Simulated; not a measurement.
# MoS₂: two normal modes frozen in, part 2 of 4

How does the energy of MoS₂ (P6_3/mmc, No. 194; 6 atoms in the cell) change over two coordinates at once? A grid of runs gives the map.

DFT LDA+D3(BJ), scalar-relativistic, plane waves, PAW.

## Step 3: A loose first relaxation

Contents of input.yaml:

```yaml
crystal:
  lattice:
    - [3.1610016016, 0.0, 0.0]
    - [-1.5805008008, 2.7375076884, 0.0]
    - [0.0, 0.0, 12.295]
  atoms:
    - { symbol: Mo, position: [0.3333333333, 0.6666666667, 0.25] }
    - { symbol: Mo, position: [0.6666666667, 0.3333333333, 0.75] }
    - { symbol: S, position: [0.3333333333, 0.6666666667, 0.6275] }
    - { symbol: S, position: [0.6666666667, 0.3333333333, 0.1275] }
    - { symbol: S, position: [0.3333333333, 0.6666666667, 0.8725] }
    - { symbol: S, position: [0.6666666667, 0.3333333333, 0.3725] }
basis:
  ecutwfc: 420
kpoints:
  mp_grid: { grid: [9, 9, 2] }
hamiltonian:
  xc: lda
  pseudopotentials: { kind: paw, paw: { folder: soft_1 } }
  dispersion: d3bj
scf:
  occupations: { method: gaussian, width: 0.1 }
output:
  forces: true
  stress: true
  eigenvalues: true
relax:
  adjacent_minimum: "off"
  f_tol: 0.05
  max_steps: 80
  cell: { stress_tol: 0.5 }
```

Started as:

```console
$ dft run input.yaml --threads 2 --pin off --max-ram 4096MiB --backend cpu --events-out ev --progress --plain --runs-dir out
```

Output:

```text
Warning: <dir> the record states the generating functional pbe (its physics header spells it `PBE`), which answers neither for hamiltonian.xc's functional nor for the lda family's — results may be inconsistent (PPs are generated against a specific XC)
Warning: <dir> the record states the generating functional pbe (its physics header spells it `PBE`), which answers neither for hamiltonian.xc's functional nor for the lda family's — results may be inconsistent (PPs are generated against a specific XC)
Warning: the engine holds no damping parameters fitted to this dispersion correction and functional, so the run takes those fitted to pbe (hamiltonian.dispersion, under Limitations)
Warning: RAYON_NUM_THREADS=2 ignored (pool sized by the plan → 2); use --threads N
Engine: dft, aarch64-unknown-linux-gnu
Pseudopotentials: kind: paw
Pseudopotential: Mo, paw, valence charge 14, recommended cutoff 420 eV (normal), <dir>
Pseudopotential: S, paw, valence charge 6, recommended cutoff 420 eV (normal), <dir>
Functional definition: SPW92
  exchange = slater_x
  correlation = pw_c
Crystal: 6 atoms, lattice volume = 106.392 Å³
Basis set: ecut = 420 eV, 2057 PW (Γ)
Bands: 32, of which v1, the nominal top of the filled ones, is band 26 counted from 1 (25 counted from 0)
Symmetry: 24 space group operations
Space group: P63/mmc (ITA 194), of the structure as read, at distance tolerance 4.7e-5 Å
k-points: 24 of 162
Non-local potential: Mo, projectors of the file, l = 0: 3, l = 1: 2, l = 2: 2, l = 3: 1
Non-local potential: S, projectors of the file, l = 0: 2, l = 1: 2, l = 2: 1
PAW form: soft (Blöchl's): semilocal exchange-correlation on the pseudo side does not see the compensation charge
PAW frozen core: Mo, regenerated for the run's functional, and the local potential with it (the file was generated under x = pbe(κ = 0.804, μ = 0.2195149727645171), c = pbe(β = 0.06672455060314922))
PAW frozen core: S, regenerated for the run's functional, and the local potential with it (the file was generated under x = pbe(κ = 0.804, μ = 0.2195149727645171), c = pbe(β = 0.06672455060314922))
PAW one-centre angular grid: Mo, 590 points (default); XC on 64 Gauss nodes
PAW one-centre angular grid: S, 110 points (default); XC on 64 Gauss nodes
Initial density: superposition of atomic densities (chi_scale 0.1, normalization cell, long waves kept (reshape's long-wave potential 0.07 eV rms))
Initial wavefunctions: pseudopotential atomic-orbital guess
Functional: x = slater, c = lda
SCF iter   1: F=—  HF=-13173.967717 eV  |F-HF|=—  |Δ(HF+E_count)|=         —  Δρ=6.12e-2  dr2=4.89e0  ethr=3.10e-3  ⟨swp⟩=8.0  Hψ=4016  notcnv=0
preconditioner: auto → Resta (q_TF=auto, 2.421 Å⁻¹)  ε∞=7.7  [insulator: Δε(μ)=0.455 eV  Ē_g=8.358 eV  σ=0.100 eV  W_gap=1.00  n_scr=26 (ndim 8)  ℏωp=21.6 eV  f_vac=0.003  D(μ)=0.00/eV (n_scr^D=0)  ε∞_Penn≈7.7]
SCF iter   2: F=—  HF=-13172.709395 eV  |F-HF|=—  |Δ(HF+E_count)|=    1.26e0  Δρ=3.07e-2  dr2=1.22e0  ethr=3.10e-3  ⟨swp⟩=2.3  Hψ=1394  notcnv=0  defer=38
SCF iter   3: F=—  HF=-13172.310566 eV  |F-HF|=—  |Δ(HF+E_count)|=   3.99e-1  Δρ=5.00e-3  dr2=4.07e-2  ethr=2.34e-3  ⟨swp⟩=2.5  Hψ=1230  notcnv=0  defer=38
SCF iter   4: F=—  HF=-13172.301498 eV  |F-HF|=—  |Δ(HF+E_count)|=   9.07e-3  Δρ=1.22e-3  dr2=2.90e-3  ethr=7.82e-5  ⟨swp⟩=2.1  Hψ=1166  notcnv=0  defer=37
SCF iter   5: F=—  HF=-13172.301468 eV  |F-HF|=—  |Δ(HF+E_count)|=   2.97e-5  Δρ=4.83e-4  dr2=2.81e-4  ethr=5.58e-6  ⟨swp⟩=2.5  Hψ=1320  notcnv=0  defer=37
SCF iter   6: F=—  HF=-13172.301443 eV  |F-HF|=—  |Δ(HF+E_count)|=   2.52e-5  Δρ=5.67e-5  dr2=4.08e-6  ethr=5.41e-7  ⟨swp⟩=2.1  Hψ=1162  notcnv=0  defer=37
SCF iter   7: F=—  HF=-13172.301443 eV  |F-HF|=—  |Δ(HF+E_count)|=   2.64e-7  Δρ=1.52e-5  dr2=2.79e-7  ethr=7.84e-9  ⟨swp⟩=2.6  Hψ=1468  notcnv=0  defer=37
SCF iter   8: F=-13172.301443 eV  HF=-13172.301443 eV  |F-HF|=1.86e-9  |Δ(HF+E_count)|=   1.77e-7  Δρ=2.03e-6  dr2=3.58e-9  ethr=1.92e-10  ⟨swp⟩=12.0  Hψ=3925  notcnv=0
SCF 1 converged in 8 iterations: F = -13172.301443 eV  dr2 = 3.58e-9
relax step   1: F+E_penalty+E_count = -13172.30144296 eV  Δ(F+E_penalty+E_count) = +0.000e0 eV  max|allowed force component| = 7.511e-1 eV/Å  Δτ_max = 0.0000 Å  P = -2.877 GPa  Ω = 106.392 Å³  (8 SCF iters, dr2 threshold 1.00e-7 eV, accepted)
Crystal: 6 atoms, lattice volume = 92.368 Å³
Basis set: ecut = 420 eV, 1755 PW (Γ)
Initial density: handed on by an earlier stage of this run
Initial wavefunctions: those handed on with the density
iter 1 solved again at ethr=9.49e-4 eV; its pass at ethr=3.10e-3 eV (dr2=4.94e-1 eV) is discarded
SCF iter   1: F=—  HF=-13172.581666 eV  |F-HF|=—  |Δ(HF+E_count)|=         —  Δρ=1.50e-2  dr2=4.92e-1  ethr=9.49e-4  ⟨swp⟩=1.2  Hψ=4743  notcnv=0
preconditioner: auto → Resta (q_TF=auto, 2.479 Å⁻¹)  ε∞=9.1  [insulator: Δε(μ)=0.607 eV  Ē_g=8.164 eV  σ=0.100 eV  W_gap=1.00  n_scr=26 (ndim 8)  ℏωp=23.2 eV  f_vac=0.000  D(μ)=0.00/eV (n_scr^D=0)  ε∞_Penn≈9.1]
SCF iter   2: F=—  HF=-13172.495945 eV  |F-HF|=—  |Δ(HF+E_count)|=   8.57e-2  Δρ=8.39e-3  dr2=1.50e-1  ethr=9.46e-4  ⟨swp⟩=1.7  Hψ=843  notcnv=0
SCF iter   3: F=—  HF=-13172.462553 eV  |F-HF|=—  |Δ(HF+E_count)|=   3.34e-2  Δρ=2.13e-3  dr2=4.47e-3  ethr=2.88e-4  ⟨swp⟩=2.3  Hψ=1267  notcnv=0
SCF iter   4: F=—  HF=-13172.461754 eV  |F-HF|=—  |Δ(HF+E_count)|=   7.99e-4  Δρ=8.59e-4  dr2=1.96e-3  ethr=8.59e-6  ⟨swp⟩=2.8  Hψ=1338  notcnv=0
SCF iter   5: F=—  HF=-13172.461284 eV  |F-HF|=—  |Δ(HF+E_count)|=   4.70e-4  Δρ=3.15e-4  dr2=2.41e-4  ethr=3.77e-6  ⟨swp⟩=2.1  Hψ=1075  notcnv=0
SCF iter   6: F=—  HF=-13172.461236 eV  |F-HF|=—  |Δ(HF+E_count)|=   4.76e-5  Δρ=6.68e-5  dr2=4.52e-6  ethr=4.64e-7  ⟨swp⟩=2.2  Hψ=1197  notcnv=0
SCF iter   7: F=-13172.461235 eV  HF=-13172.461235 eV  |F-HF|=1.15e-7  |Δ(HF+E_count)|=   1.05e-6  Δρ=1.02e-5  dr2=1.75e-7  ethr=1.15e-9  ⟨swp⟩=9.3  Hψ=4029  notcnv=0
SCF 2 converged in 7 iterations: F = -13172.461235 eV  dr2 = 1.75e-7
relax step   2: F+E_penalty+E_count = -13172.46123516 eV  Δ(F+E_penalty+E_count) = -1.598e-1 eV  max|allowed force component| = 4.944e-1 eV/Å  Δτ_max = 0.1775 Å  P = +2.171 GPa  Ω = 92.368 Å³  energy of the carried Pulay correction = +3.569e-3 eV  (7 SCF iters, dr2 threshold 6.00e-7 eV, accepted)
Crystal: 6 atoms, lattice volume = 95.162 Å³
Basis set: ecut = 420 eV, 1863 PW (Γ)
iter 1 solved again at ethr=1.79e-4 eV; its pass at ethr=3.10e-3 eV (dr2=9.33e-2 eV) is discarded
SCF iter   1: F=—  HF=-13172.639196 eV  |F-HF|=—  |Δ(HF+E_count)|=         —  Δρ=5.08e-3  dr2=9.62e-2  ethr=1.79e-4  ⟨swp⟩=1.5  Hψ=4858  notcnv=0
preconditioner: auto → Resta (q_TF=auto, 2.467 Å⁻¹)  ε∞=9.0  [insulator: Δε(μ)=0.551 eV  Ē_g=8.096 eV  σ=0.100 eV  W_gap=1.00  n_scr=26 (ndim 8)  ℏωp=22.8 eV  f_vac=0.000  D(μ)=0.00/eV (n_scr^D=0)  ε∞_Penn≈9.0]
SCF iter   2: F=—  HF=-13172.626705 eV  |F-HF|=—  |Δ(HF+E_count)|=   1.25e-2  Δρ=2.56e-3  dr2=2.57e-2  ethr=1.79e-4  ⟨swp⟩=1.3  Hψ=777  notcnv=0
SCF iter   3: F=—  HF=-13172.622095 eV  |F-HF|=—  |Δ(HF+E_count)|=   4.61e-3  Δρ=5.87e-4  dr2=3.28e-4  ethr=4.94e-5  ⟨swp⟩=2.0  Hψ=1072  notcnv=0
SCF iter   4: F=—  HF=-13172.622016 eV  |F-HF|=—  |Δ(HF+E_count)|=   7.87e-5  Δρ=1.41e-4  dr2=9.90e-5  ethr=6.30e-7  ⟨swp⟩=3.0  Hψ=1363  notcnv=0
SCF iter   5: F=—  HF=-13172.621997 eV  |F-HF|=—  |Δ(HF+E_count)|=   1.88e-5  Δρ=3.51e-5  dr2=2.97e-6  ethr=1.90e-7  ⟨swp⟩=2.0  Hψ=1050  notcnv=0
SCF iter   6: F=-13172.621997 eV  HF=-13172.621997 eV  |F-HF|=4.23e-8  |Δ(HF+E_count)|=   5.99e-9  Δρ=1.10e-5  dr2=1.18e-7  ethr=1.15e-9  ⟨swp⟩=8.8  Hψ=3825  notcnv=0
SCF 3 converged in 6 iterations: F = -13172.621997 eV  dr2 = 1.18e-7
relax step   3: F+E_penalty+E_count = -13172.62199700 eV  Δ(F+E_penalty+E_count) = -1.608e-1 eV  max|allowed force component| = 1.448e-1 eV/Å  Δτ_max = 0.0141 Å  P = -1.149 GPa  Ω = 95.162 Å³  energy of the carried Pulay correction = +2.818e-3 eV  (6 SCF iters, dr2 threshold 6.00e-7 eV, accepted)
Crystal: 6 atoms, lattice volume = 94.664 Å³
iter 1 solved again at ethr=5.32e-7 eV; its pass at ethr=3.10e-3 eV (dr2=2.76e-4 eV) is discarded
SCF iter   1: F=—  HF=-13172.624761 eV  |F-HF|=—  |Δ(HF+E_count)|=         —  Δρ=5.02e-4  dr2=2.70e-4  ethr=5.32e-7  ⟨swp⟩=3.2  Hψ=4522  notcnv=0
preconditioner: auto → Resta (q_TF=auto, 2.469 Å⁻¹)  ε∞=9.0  [insulator: Δε(μ)=0.491 eV  Ē_g=8.099 eV  σ=0.100 eV  W_gap=1.00  n_scr=26 (ndim 8)  ℏωp=22.9 eV  f_vac=0.000  D(μ)=0.00/eV (n_scr^D=0)  ε∞_Penn≈9.0]
SCF iter   2: F=—  HF=-13172.624697 eV  |F-HF|=—  |Δ(HF+E_count)|=   6.43e-5  Δρ=2.71e-4  dr2=8.24e-5  ethr=5.20e-7  ⟨swp⟩=1.6  Hψ=996  notcnv=0
SCF iter   3: F=—  HF=-13172.624672 eV  |F-HF|=—  |Δ(HF+E_count)|=   2.46e-5  Δρ=4.67e-5  dr2=2.18e-6  ethr=1.59e-7  ⟨swp⟩=2.0  Hψ=1184  notcnv=0
iter 4 did not close the SCF: its close was put off for the readings that it lacked (scf_convergence_deferred on its scf_iter line)
SCF iter   4: F=-13172.624672 eV  HF=-13172.624672 eV  |F-HF|=1.32e-7  |Δ(HF+E_count)|=   1.69e-7  Δρ=1.06e-5  dr2=2.10e-7  ethr=4.20e-9  ⟨swp⟩=2.2  Hψ=1127  notcnv=0
iter 5 did not close the SCF: its close was put off for the readings that it lacked (scf_convergence_deferred on its scf_iter line)
SCF iter   5: F=-13172.624672 eV  HF=-13172.624672 eV  |F-HF|=6.91e-10  |Δ(HF+E_count)|=   3.05e-8  Δρ=3.06e-6  dr2=1.00e-8  ethr=4.04e-10  ⟨swp⟩=2.0  Hψ=1134  notcnv=0
SCF iter   6: F=-13172.624672 eV  HF=-13172.624672 eV  |F-HF|=1.71e-10  |Δ(HF+E_count)|=   3.35e-9  Δρ=5.53e-7  dr2=3.52e-10  ethr=1.93e-11  ⟨swp⟩=2.4  Hψ=2449  notcnv=0
SCF 4 converged in 6 iterations: F = -13172.624672 eV  dr2 = 3.52e-10
relax step   4: F+E_penalty+E_count = -13172.62467177 eV  Δ(F+E_penalty+E_count) = -2.675e-3 eV  max|allowed force component| = 4.018e-2 eV/Å  Δτ_max = 0.0015 Å  P = -0.253 GPa  Ω = 94.664 Å³  energy of the carried Pulay correction = +2.950e-3 eV  (6 SCF iters, dr2 threshold 6.00e-7 eV, accepted)
Initial wavefunctions: pseudopotential atomic-orbital guess (no wavefunctions were taken with the density)
iter 1 solved again at ethr=9.60e-7 eV; its pass at ethr=3.10e-3 eV (dr2=4.99e-4 eV) is discarded
SCF iter   1: F=—  HF=-13172.622261 eV  |F-HF|=—  |Δ(HF+E_count)|=         —  Δρ=1.36e-4  dr2=1.85e-6  ethr=9.60e-7  ⟨swp⟩=3.8  Hψ=6070  notcnv=0
preconditioner: auto → Resta (q_TF=auto, 2.469 Å⁻¹)  ε∞=9.0  [insulator: Δε(μ)=0.491 eV  Ē_g=8.098 eV  σ=0.100 eV  W_gap=1.00  n_scr=26 (ndim 8)  ℏωp=22.9 eV  f_vac=0.000  D(μ)=0.00/eV (n_scr^D=0)  ε∞_Penn≈9.0]
SCF iter   2: F=—  HF=-13172.622263 eV  |F-HF|=—  |Δ(HF+E_count)|=   2.11e-6  Δρ=7.14e-5  dr2=4.77e-7  ethr=3.57e-9  ⟨swp⟩=3.0  Hψ=1374  notcnv=0
iter 3 did not close the SCF: its close was put off for the readings that it lacked (scf_convergence_deferred on its scf_iter line)
SCF iter   3: F=-13172.622264 eV  HF=-13172.622264 eV  |F-HF|=6.04e-10  |Δ(HF+E_count)|=   6.92e-7  Δρ=2.92e-6  dr2=2.39e-9  ethr=9.18e-10  ⟨swp⟩=1.2  Hψ=841  notcnv=0
iter 4 did not close the SCF: its close was put off for the readings that it lacked (scf_convergence_deferred on its scf_iter line)
SCF iter   4: F=-13172.622264 eV  HF=-13172.622264 eV  |F-HF|=1.87e-10  |Δ(HF+E_count)|=   1.30e-9  Δρ=5.11e-7  dr2=2.42e-10  ethr=4.59e-12  ⟨swp⟩=2.7  Hψ=1494  notcnv=0
iter 5 did not close the SCF: its close was put off for the readings that it lacked (scf_convergence_deferred on its scf_iter line)
SCF iter   5: F=-13172.622264 eV  HF=-13172.622264 eV  |F-HF|=2.18e-11  |Δ(HF+E_count)|=  5.46e-11  Δρ=1.38e-7  dr2=2.34e-11  ethr=1.00e-12  ⟨swp⟩=2.0  Hψ=1090  notcnv=0
SCF iter   6: F=-13172.622264 eV  HF=-13172.622264 eV  |F-HF|=7.28e-12  |Δ(HF+E_count)|=  3.64e-12  Δρ=2.21e-8  dr2=6.95e-13  ethr=1.00e-12  ⟨swp⟩=2.9  Hψ=2232  notcnv=0
SCF 5 converged in 6 iterations: F = -13172.622264 eV  dr2 = 6.95e-13
relax step   5: F+E_penalty+E_count = -13172.62226389 eV  Δ(F+E_penalty+E_count) = +2.408e-3 eV  max|allowed force component| = 3.981e-2 eV/Å  Δτ_max = 0.0000 Å  P = -0.263 GPa  Ω = 94.664 Å³  stress off target by 3.07e-1 GPa  SCF on the basis re-selected at this cell (its energy is not comparable with the rows above)  (6 SCF iters)
basis re-selected at this cell: Δ(F+E_penalty+E_count) = +2.408e-3 eV, ΔP = -0.010 GPa vs the last step (what re-selecting the basis moved, of the pressure what is left beyond the Pulay correction that the steps carried, after the strain that the cell walked since its last selection, with what the two solves' SCF thresholds leave and, on support functions, any second-order correction that the steps lacked; it is no measure of the basis error at this ecutwfc). The dense FFT grid was sized anew with the basis: this SCF ran on 24×24×80 points, the steps before it on 24×24×90, so part of this shift can come from that change (see relax.cell in the input reference). This SCF's stress stands 3.07e-1 GPa from its target on what of the cell is left free (relax.cell.stress_tol is 5.00e-1 GPa) and its largest allowed force component is 3.98e-2 eV/Å (relax.f_tol is 5.00e-2 eV/Å): within both
SCF converged after 6 iterations
Free energy (F): -13172.622264 eV
Harris-Foulkes:  -13172.622264 eV  (|F-HF|=7.28e-12)
Internal energy: -13172.622258 eV  (E = F + TS)
E sigma→0 (E₀):  -13172.622261 eV
Entropy (-TS):   -0.000006 eV (-0.001 meV/atom)
Fermi energy:    13.292123 eV
--- Per-component energies (eV) ---
  E_band       = -218.693049
  E_kinetic    = 1281.596456
  E_local      = -3367.378795  (includes V_loc(G=0)·N_el)
  E_nonlocal   = 449.254215
  E_hartree    = 1281.579922
  E_xc         = -708.830510
  E_vxc        = -777.791524  (∫ρ·V_xc dr)
  E_paw        = -8507.589905  (= ΣΔE_a)
  E_vpaw       = -367.533332  (= ΣTr[D̂ρ^β])
  E_aug_tail   = 0.000080  (compensation charges beyond the density's cutoff)
  E_ewald      = -3599.919665
  E_disp       = -2.892479  (pairwise vdW)
  E_core_change = 1.558422  (= ΣΔE_core)
  E_smearing   = -0.000006  (= −TS)
  E_closure    = 0.000000  (closes the sum)
  Σ components = -13172.622264   (vs F -13172.622264, Δ=0.00e0)
--- Forces (eV/Å), atoms counted from 1 ---
  atom   1  Mo    -0.00000000    -0.00000000     0.00000000
  atom   2  Mo     0.00000000     0.00000000     0.00000000
  atom   3  S      0.00000000     0.00000000     0.03981110
  atom   4  S      0.00000000    -0.00000000     0.03981110
  atom   5  S      0.00000000     0.00000000    -0.03981110
  atom   6  S      0.00000000    -0.00000000    -0.03981110
  max |Σ_I F_I| component: 4.39e-17 eV/Å
--- Stress (GPa, compression-positive) ---
       -0.241681       0.000000       0.000000
        0.000000      -0.241681       0.000000
        0.000000       0.000000      -0.306582
  P = ⅓ Tr σ = -0.2633 GPa (-2.633 kbar)
--- Band table (eV; the first three rows and the last of 24) ---
  k-point 0: bands = ["-48.5069", "-48.5069", "-22.7875", "-22.7871", "-22.4513", "-22.4513", "-22.4513", "-22.4513", "-2.7257", "-2.0903", "-1.5408", "-0.5240", "5.1694", "6.9420", "8.6181", "9.4395", "9.4395", "9.4694", "9.4694", "10.5996", "10.5996", "10.7164", "10.7164", "11.2842", "12.2099", "13.0705", "15.0332", "15.0332", "15.0919", "15.0919", "15.1033", "15.1033"]
  k-point 1: bands = ["-48.5069", "-48.5069", "-22.7873", "-22.7873", "-22.4513", "-22.4513", "-22.4513", "-22.4513", "-2.5070", "-2.5070", "-0.9461", "-0.9461", "5.8662", "5.8662", "9.4539", "9.4539", "9.4539", "9.4539", "9.9654", "9.9654", "10.6578", "10.6578", "10.6578", "10.6578", "12.8263", "12.8263", "15.0206", "15.0206", "15.0206", "15.0206", "15.3543", "15.3543"]
  k-point 2: bands = ["-48.5002", "-48.5002", "-22.7749", "-22.7745", "-22.5141", "-22.5141", "-22.4654", "-22.4654", "-2.5151", "-1.8844", "-1.4287", "-0.4622", "5.4014", "7.1625", "8.3053", "8.9958", "9.0630", "9.6436", "9.6964", "9.9906", "10.2770", "10.4119", "10.7738", "11.3405", "12.1808", "12.5102", "14.8436", "14.8677", "14.8700", "15.0034", "15.1063", "15.2983"]
  k-point 23: bands = ["-48.4421", "-48.4421", "-22.8419", "-22.8419", "-22.7835", "-22.7835", "-22.6649", "-22.6649", "0.0749", "0.0749", "0.1516", "0.1516", "6.1817", "6.1817", "6.9758", "6.9758", "7.7001", "7.7001", "7.8569", "7.8569", "9.4662", "9.4662", "9.7736", "9.7736", "12.0039", "12.0039", "14.0765", "14.0765", "14.9049", "14.9049", "15.8780", "15.8780"]
--- Relaxed structure (4 steps of the walk, 4 accepted, 1 SCFs on fresh bases) ---
  F+E_penalty+E_count = -13172.62226389 eV   max|allowed force component| = 3.981e-2 eV/Å   (the final SCF, on the basis selected at the relaxed cell)
  cell:  # Å, volume = 94.6641 Å³
    - [3.0858956349570237, 0.0, 0.0]
    - [-1.5429478174785118, 2.6724640133002935, 0.0]
    - [0.0, 0.0, 11.478683303262018]
  atoms:
    - { symbol: Mo, position: [0.33333333333333337, 0.6666666666666667, 0.24999999999999997] }
    - { symbol: Mo, position: [0.6666666666666665, 0.33333333333333337, 0.7499999999999998] }
    - { symbol: S, position: [0.33333333333333337, 0.6666666666666667, 0.6140936764890175] }
    - { symbol: S, position: [0.6666666666666665, 0.33333333333333337, 0.11409367648901757] }
    - { symbol: S, position: [0.33333333333333337, 0.6666666666666667, 0.8859063235109823] }
    - { symbol: S, position: [0.6666666666666665, 0.33333333333333337, 0.3859063235109824] }
```

Run time: 23 s. Hardware: 2 threads of Arm Neoverse N1, shared host; peak memory 0.38 GiB.

Step by step:

| step | energy from step 1 (eV/cell) | largest force component (eV/Å) | pressure (GPa) | volume (Å³) |
| --- | --- | --- | --- | --- |
| 1 | 0.0000 | 0.7511 | -2.88 | 106.39 |
| 2 | -0.1598 | 0.4944 | 2.17 | 92.37 |
| 3 | -0.3206 | 0.1448 | -1.15 | 95.16 |
| 4 | -0.3232 | 0.0402 | -0.25 | 94.66 |
| 5 | -0.3208 | 0.0398 | -0.26 | 94.66 |

Step 1 is the start. Step 5 repeats the geometry before it on a plane-wave basis chosen anew for that cell, so its energy need not be comparable with the rows above.

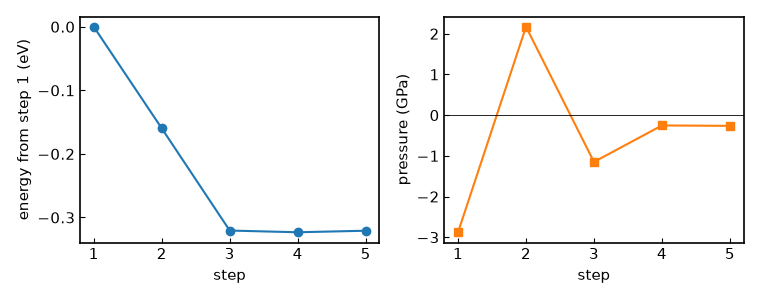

Energy and pressure along the relaxation.

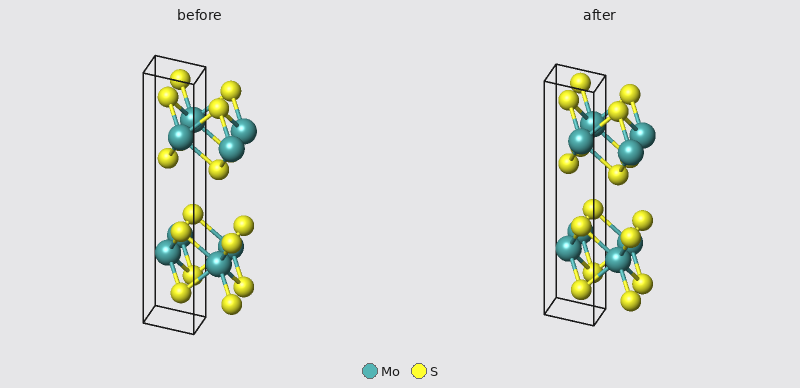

Before and after, at one scale.

|  | before | after | change |
| --- | --- | --- | --- |
| a (Å) | 3.161 | 3.086 | -2.4 % |
| b (Å) | 3.161 | 3.086 | -2.4 % |
| c (Å) | 12.295 | 11.479 | -6.6 % |
| volume (Å³/atom) | 17.73 | 15.78 | -11.0 % |
| shortest distance (Å) | 2.366 | 2.368 | +0.1 % |
| space group (0.01 Å) | P6_3/mmc | P6_3/mmc | same |

Forces and stress were held to the start's 24 operations: a distortion of lower symmetry was not tested.

(Part 2 of 4 ends here.)
